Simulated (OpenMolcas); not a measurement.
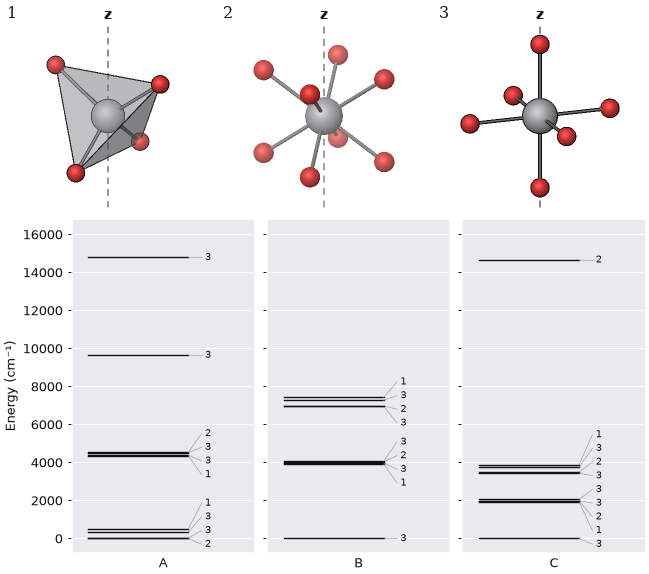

V³⁺ (3d²) among point charges in three arrangements (top) and its lowest levels in each (bottom, numbers are degeneracies). Computed with OpenMolcas: state-averaged CASSCF, active space 2 electrons in the shell 3d, basis ANO-RCC-VDZP, DKH2 scalar Hamiltonian, spin-orbit coupling by RASSI with atomic mean-field integrals.

(1) 4 point charges of −3 e at 2.18 Å, arranged as: tetrahedron (Td)
(2) 8 point charges of −1.6 e at 2.01 Å, arranged as: cube (Oh)
(3) 6 point charges of −2.2 e at 2.08 Å, arranged as: octahedron (Oh)

Match the level schemes to the arrangements.

Answer. A is (3). The ground level is E, doubly degenerate, 100 % from states of spin multiplicity 3. Its principal g values are all close to zero. The next level lies at 20 cm⁻¹ (T₂). B is (2). The ground level is T₂, 3-fold degenerate, 100 % from states of spin multiplicity 3. The next level lies at 3,920 cm⁻¹ (A₂). C is (1). The ground level is T₂, 3-fold degenerate, 100 % from states of spin multiplicity 3. The next level lies at 1,920 cm⁻¹ (A₂).

Note: point charges lack covalency, field too small at true ligand charges.

Time and hardware: 3 timed runs behind this needed 5.3 to 5.4 s of wall time each, on one thread of Arm Neoverse V1. Launch command: `OMP_NUM_THREADS=1 MOLCAS_MEM=1689 MOLCAS_PROJECT=a pymolcas a.inp > a.log`. The hosts were shared with other jobs.
